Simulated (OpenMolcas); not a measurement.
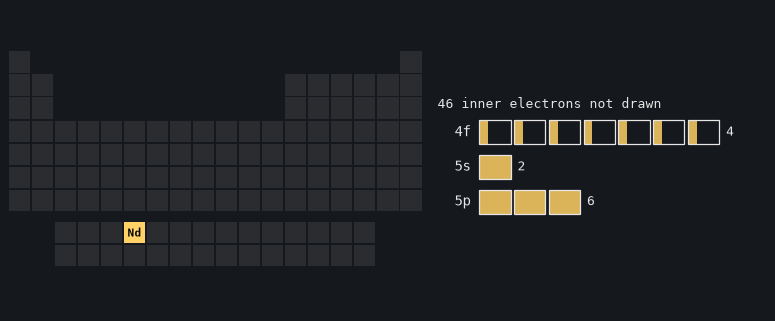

*Left, the place of neodymium in the periodic table; right, the outer shells of the leading configuration of the lowest level: a box for each of the 2l + 1 orbitals, shaded by the share of the shell that is filled, with the electron count at the right.*

## Run report: Nd²⁺, multiconfigurational calculation (part 1 of 2)

Nd²⁺, among 8 point charges of −1.5 e at 2.3 Å, cube (Oh), whose field is part of the energies. Computed at this level: state-averaged CASSCF, active space 4 electrons in the shell 4f, basis ANO-RCC-VDZP, DKH2 scalar Hamiltonian, spin-orbit coupling by RASSI with atomic mean-field integrals (OpenMolcas).

## Input file
```
&GATEWAY
Coord
1

Nd 0.0 0.0 0.0
Basis=ANO-RCC-VDZP
Group=XYZ
NoMove
AngMom=0.0 0.0 0.0
AMFI
XField
4 Angstrom 0
1.327906 1.327906 1.327906 -1.500000
1.327906 1.327906 -1.327906 -1.500000
1.327906 -1.327906 1.327906 -1.500000
1.327906 -1.327906 -1.327906 -1.500000
&SEWARD
&RASSCF
FileOrb=start.orb
Symmetry=1
Spin=5
nActEl=4 0 0
Inactive=15 12
Ras2=0 7
CIRoot=35 35 1
SDav=35
CIMx=300
Iter=120 100
PrWF=0.3
OrbListing=Nothing
MaxOrb=0
SupSym
0
1
14 13 14 15 16 17 18 19 26 27 28 29 30 31 32
>>> COPY $Project.JobIph JOB001
&RASSCF
FileOrb=start.orb
Symmetry=1
Spin=3
nActEl=4 0 0
Inactive=15 12
Ras2=0 7
CIRoot=162 162 1
SDav=210
CIMx=300
Iter=120 100
PrWF=0.3
OrbListing=Nothing
MaxOrb=0
CIOnly
SupSym
0
1
14 13 14 15 16 17 18 19 26 27 28 29 30 31 32
>>> COPY $Project.JobIph JOB002
&RASSCF
FileOrb=start.orb
Symmetry=1
Spin=1
nActEl=4 0 0
Inactive=15 12
Ras2=0 7
CIRoot=162 162 1
SDav=196
CIMx=300
Iter=120 100
PrWF=0.3
OrbListing=Nothing
MaxOrb=0
CIOnly
SupSym
0
1
14 13 14 15 16 17 18 19 26 27 28 29 30 31 32
>>> COPY $Project.JobIph JOB003
&RASSI
NrOfJobIphs=3 33 106 31
1 2 3 4 5 6 7 8 9 10 11 12 13 14 15 16 17 18 19 20 21 22 23 24 25 26 27
28 29 30 31 32 33
1 2 3 4 5 6 7 8 9 10 11 12 13 14 15 16 17 18 19 20 21 22 23 24 25 26 27
28 29 30 31 32 33 34 35 36 37 38 39 40 41 42 43 44 45 46 47 48 49 50 51
52 53 54 55 56 57 58 59 60 61 62 63 64 65 66 67 68 69 70 71 72 73 74 75
76 77 78 79 80 81 82 83 84 85 86 87 88 89 90 91 92 93 94 95 96 97 98 99
100 101 102 103 104 105 106
1 2 3 4 5 6 7 8 9 10 11 12 13 14 15 16 17 18 19 20 21 22 23 24 25 26 27
28 29 30 31
IphNames
JOB001
JOB002
JOB003
EJob
SpinOrbit
DIPRint=1.0
SOCoupling=1000.0
Subsets=2
Property=9
'ANGMOM' 1 'ANGMOM' 2 'ANGMOM' 3 'MLTPL  1' 1 'MLTPL  1' 2 'MLTPL  1' 3
'AMFI' 1 'AMFI' 2 'AMFI' 3
SOProperty=3
'ANGMOM' 1 'ANGMOM' 2 'ANGMOM' 3
```

The file start.orb holds starting orbitals from an earlier step. A driver script formed the levels outside the program, from RASSI's spin-orbit matrix and the active-space energies, averaged over the components of each term or state.

Command:
```bash
OMP_NUM_THREADS=1 MOLCAS_MEM=2252 MOLCAS_PROJECT=a pymolcas a.inp > a.log  # once for each step of the input, in one work folder
```

## Log (extracts)
```
--- SEWARD ---
Basis set label: ND.ANO-RCC...7S6P4D2F1G.

      Electronic valence basis set:
      ------------------
      Associated Effective Charge  60.000000 au
      Associated Actual Charge     60.000000 au
      Nuclear Model: Point charge

      Shell  nPrim  nBasis  Cartesian Spherical Contaminant
         s      25       7        X
         p      22       6        X
         d      15       4                 X
         f      11       2                 X
         g       4       1                 X
                  Relativistic Douglas-Kroll-Hess integrals:
                    - DKH order of Hamiltonian: 2
                    - DKH order of Properties : 0
                  Atomic mean-field integrals
--- RASSCF ---
Wave function specifications:
      -----------------------------

      Number of closed shell electrons          54
      Number of electrons in active shells       4
      Max number of holes in RAS1 space          0
      Max nr of electrons in RAS3 space          0
      Number of inactive orbitals               27
      Number of active orbitals                  7
      Number of secondary orbitals              34
      Spin quantum number                      2.0
      State symmetry                             1
Orbital specifications:
      -----------------------

      Symmetry species                           1   2
                                                ag  au
      Frozen orbitals                            0   0
      Inactive orbitals                         15  12
      Active orbitals                            0   7
      RAS1 orbitals                              0   0
      RAS2 orbitals                              0   7
      RAS3 orbitals                              0   0
      Secondary orbitals                        21  13
      Deleted orbitals                           0   0
      Number of basis functions                 36  32
      Number of CSFs                            35
      Number of root(s) required                35
      Iter CI   SX   CI       RASSCF       Energy    max ROT     max BLB   max BLB  Level Ln srch  Step   QN
          iter iter root      energy       change     param      element    value   shift minimum  type update
 Nr of preliminary CI iterations:   1
      Total energies have been shifted. Add                -9000.00 au
        1   1    9    0  -620.92340448    0.00E+00   6.11E-02   14  27 1  4.33E-02*  0.00   0.00    SX    NO
        2   1    9    0  -620.92366941   -2.65E-04* -5.20E-02   11  24 1 -5.40E-02*  0.00   0.00    SX    NO
        3   1    9    0  -620.92505523   -1.39E-03*  5.09E-02   14  27 1  5.03E-02*  0.00   0.00    SX    NO
        4   1    9    0  -620.92468834    3.67E-04* -4.96E-02   11  24 1 -5.00E-02*  0.00   0.00    SX    NO
        5   1    9    0  -620.92584773   -1.16E-03*  3.83E-02   13  26 1  4.77E-02*  0.00   0.52    SX   YES
        6   1    9    0  -620.93041125   -4.56E-03* -1.29E-02   13  26 1 -2.74E-02*  0.00   0.63    QN   YES
        7   1    8    0  -620.93296911   -2.56E-03* -1.94E-03   10  23 1 -2.59E-03*  0.00   1.12    QN   YES
        8   1    7    0  -620.93300202   -3.29E-05*  4.99E-05   10  23 2  1.53E-04*  0.00   0.98    QN   YES
        9   1    6    0  -620.93300206   -4.48E-08* -1.18E-05   10  23 2  2.00E-05   0.00   1.11    QN   YES
       10   1    5    0  -620.93300206   -9.99E-10   2.21E-06   10  20 2  2.04E-06   0.00   1.10    QN   YES
      Convergence after 10 iterations
       11   1    5    0  -620.93300206   -5.82E-11   2.21E-06   10  20 2  8.45E-07   0.00   1.10    QN   YES
      Natural orbitals and occupation numbers for root  1
      sym 2:   0.926621   0.158947   0.913979   0.254547   0.744775   0.255574   0.745556
      Natural orbitals and occupation numbers for root  2
      sym 2:   0.745269   0.156778   0.258026   0.927081   0.255032   0.742965   0.914848
      Natural orbitals and occupation numbers for root  3
      sym 2:   0.259393   0.155801   0.744439   0.742834   0.915331   0.927209   0.254994
::    RASSCF root number  1 Total energy:  -9620.99562440
::    RASSCF root number  2 Total energy:  -9620.99562440
::    RASSCF root number  3 Total energy:  -9620.99562440
::    RASSCF root number  4 Total energy:  -9620.99560956
::    RASSCF root number  5 Total energy:  -9620.99560956
::    RASSCF root number  6 Total energy:  -9620.99277593
::    RASSCF root number  7 Total energy:  -9620.99277593
::    RASSCF root number  8 Total energy:  -9620.99277593
::    RASSCF root number  9 Total energy:  -9620.99260553
::    RASSCF root number 10 Total energy:  -9620.99257939
::    RASSCF root number 11 Total energy:  -9620.99257939
::    RASSCF root number 12 Total energy:  -9620.99257939
::    RASSCF root number 13 Total energy:  -9620.99211482
::    RASSCF root number 14 Total energy:  -9620.93389296
::    RASSCF root number 15 Total energy:  -9620.93389296
::    RASSCF root number 16 Total energy:  -9620.93389296
::    RASSCF root number 17 Total energy:  -9620.93325796
::    RASSCF root number 18 Total energy:  -9620.93308461
::    RASSCF root number 19 Total energy:  -9620.93308461
::    RASSCF root number 20 Total energy:  -9620.93308461
::    RASSCF root number 21 Total energy:  -9620.93015234
::    RASSCF root number 22 Total energy:  -9620.90143559
::    RASSCF root number 23 Total energy:  -9620.90143559
::    RASSCF root number 24 Total energy:  -9620.90143559
::    RASSCF root number 25 Total energy:  -9620.89705392
::    RASSCF root number 26 Total energy:  -9620.89705392
::    RASSCF root number 27 Total energy:  -9620.89657848
::    RASSCF root number 28 Total energy:  -9620.89657848
::    RASSCF root number 29 Total energy:  -9620.89657848
::    RASSCF root number 30 Total energy:  -9620.89582017
--- RASSCF ---
Wave function specifications:
      -----------------------------

      Number of closed shell electrons          54
      Number of electrons in active shells       4
      Max number of holes in RAS1 space          0
      Max nr of electrons in RAS3 space          0
      Number of inactive orbitals               27
      Number of active orbitals                  7
      Number of secondary orbitals              34
      Spin quantum number                      1.0
      State symmetry                             1
Orbital specifications:
      -----------------------

      Symmetry species                           1   2
                                                ag  au
      Frozen orbitals                            0   0
      Inactive orbitals                         15  12
      Active orbitals                            0   7
      RAS1 orbitals                              0   0
      RAS2 orbitals                              0   7
      RAS3 orbitals                              0   0
      Secondary orbitals                        21  13
      Deleted orbitals                           0   0
      Number of basis functions                 36  32
      Number of CSFs                           210
      Number of root(s) required               162
      Iter CI   SX   CI       RASSCF       Energy    max ROT     max BLB   max BLB  Level Ln srch  Step   QN
          iter iter root      energy       change     param      element    value   shift minimum  type update
 Nr of preliminary CI iterations:   1
        1   1    0    0 -9620.85108756    0.00E+00   0.00E+00   13  26 2 -7.51E-03*  0.00   0.00    SX    NO
      Natural orbitals and occupation numbers for root  1
      sym 2:   0.614855   0.465566   0.597320   0.614827   0.521503   0.588425   0.597504
      Natural orbitals and occupation numbers for root  2
      sym 2:   0.521273   0.465460   0.587915   0.614840   0.597438   0.598481   0.614593
      Natural orbitals and occupation numbers for root  3
      sym 2:   0.614588   0.465457   0.598512   0.521266   0.614838   0.597442   0.587898
::    RASSCF root number  1 Total energy:  -9620.92214017
::    RASSCF root number  2 Total energy:  -9620.92214017
::    RASSCF root number  3 Total energy:  -9620.92214017
::    RASSCF root number  4 Total energy:  -9620.92213861
::    RASSCF root number  5 Total energy:  -9620.92213861
::    RASSCF root number  6 Total energy:  -9620.92213861
::    RASSCF root number  7 Total energy:  -9620.92213560
::    RASSCF root number  8 Total energy:  -9620.92213199
::    RASSCF root number  9 Total energy:  -9620.92213199
::    RASSCF root number 10 Total energy:  -9620.92212014
::    RASSCF root number 11 Total energy:  -9620.92212014
::    RASSCF root number 12 Total energy:  -9620.92212014
::    RASSCF root number 13 Total energy:  -9620.92200613
::    RASSCF root number 14 Total energy:  -9620.92200613
::    RASSCF root number 15 Total energy:  -9620.92200613
::    RASSCF root number 16 Total energy:  -9620.90390054
::    RASSCF root number 17 Total energy:  -9620.90390054
::    RASSCF root number 18 Total energy:  -9620.90390054
::    RASSCF root number 19 Total energy:  -9620.90257868
::    RASSCF root number 20 Total energy:  -9620.90257868
::    RASSCF root number 21 Total energy:  -9620.90257868
::    RASSCF root number 22 Total energy:  -9620.90164022
::    RASSCF root number 23 Total energy:  -9620.90164022
::    RASSCF root number 24 Total energy:  -9620.90072261
::    RASSCF root number 25 Total energy:  -9620.90072261
::    RASSCF root number 26 Total energy:  -9620.90072261
::    RASSCF root number 27 Total energy:  -9620.89630146
::    RASSCF root number 28 Total energy:  -9620.89525729
::    RASSCF root number 29 Total energy:  -9620.89525729
::    RASSCF root number 30 Total energy:  -9620.89525729
--- RASSCF ---
Wave function specifications:
      -----------------------------

      Number of closed shell electrons          54
      Number of electrons in active shells       4
      Max number of holes in RAS1 space          0
      Max nr of electrons in RAS3 space          0
      Number of inactive orbitals               27
      Number of active orbitals                  7
      Number of secondary orbitals              34
      Spin quantum number                      0.0
      State symmetry                             1
Orbital specifications:
      -----------------------

      Symmetry species                           1   2
                                                ag  au
      Frozen orbitals                            0   0
      Inactive orbitals                         15  12
      Active orbitals                            0   7
      RAS1 orbitals                              0   0
      RAS2 orbitals                              0   7
      RAS3 orbitals                              0   0
      Secondary orbitals                        21  13
      Deleted orbitals                           0   0
      Number of basis functions                 36  32
      Number of CSFs                           196
      Number of root(s) required               162
      Iter CI   SX   CI       RASSCF       Energy    max ROT     max BLB   max BLB  Level Ln srch  Step   QN
          iter iter root      energy       change     param      element    value   shift minimum  type update
 Nr of preliminary CI iterations:   1
        1   1    0    0 -9620.79013655    0.00E+00   0.00E+00   14  27 2 -1.29E-02*  0.00   0.00    SX    NO
      Natural orbitals and occupation numbers for root  1
      sym 2:   0.832159   0.250488   0.528395   0.600950   0.238278   0.683223   0.866507
      Natural orbitals and occupation numbers for root  2
      sym 2:   0.380951   0.250488   0.758169   0.310659   0.900484   0.677690   0.721559
      Natural orbitals and occupation numbers for root  3
      sym 2:   0.852142   0.256506   0.570059   0.575241   0.220904   0.673148   0.852000
::    RASSCF root number  1 Total energy:  -9620.87922206
::    RASSCF root number  2 Total energy:  -9620.87922206
::    RASSCF root number  3 Total energy:  -9620.87918468
::    RASSCF root number  4 Total energy:  -9620.87918468
::    RASSCF root number  5 Total energy:  -9620.87918468
::    RASSCF root number  6 Total energy:  -9620.87860377
::    RASSCF root number  7 Total energy:  -9620.87860377
::    RASSCF root number  8 Total energy:  -9620.87860377
::    RASSCF root number  9 Total energy:  -9620.87796489
::    RASSCF root number 10 Total energy:  -9620.87778250
::    RASSCF root number 11 Total energy:  -9620.87778250
::    RASSCF root number 12 Total energy:  -9620.87778250
::    RASSCF root number 13 Total energy:  -9620.87764372
::    RASSCF root number 14 Total energy:  -9620.87764372
::    RASSCF root number 15 Total energy:  -9620.87703910
::    RASSCF root number 16 Total energy:  -9620.87703910
::    RASSCF root number 17 Total energy:  -9620.87703910
::    RASSCF root number 18 Total energy:  -9620.86585984
::    RASSCF root number 19 Total energy:  -9620.86585984
::    RASSCF root number 20 Total energy:  -9620.86585984
::    RASSCF root number 21 Total energy:  -9620.86424999
::    RASSCF root number 22 Total energy:  -9620.86424999
::    RASSCF root number 23 Total energy:  -9620.85784447
::    RASSCF root number 24 Total energy:  -9620.85661698
::    RASSCF root number 25 Total energy:  -9620.85661698
::    RASSCF root number 26 Total energy:  -9620.85661698
::    RASSCF root number 27 Total energy:  -9620.85572252
::    RASSCF root number 28 Total energy:  -9620.85572252
::    RASSCF root number 29 Total energy:  -9620.85122066
::    RASSCF root number 30 Total energy:  -9620.85122066
```

(Continued in part 2.) Outcome of the run: converged.

Run time: the OpenMolcas run behind this took 96 s of wall time on one thread of Intel Xeon Platinum 8488C (Sapphire Rapids). The host was shared with other jobs, which can slow a run.
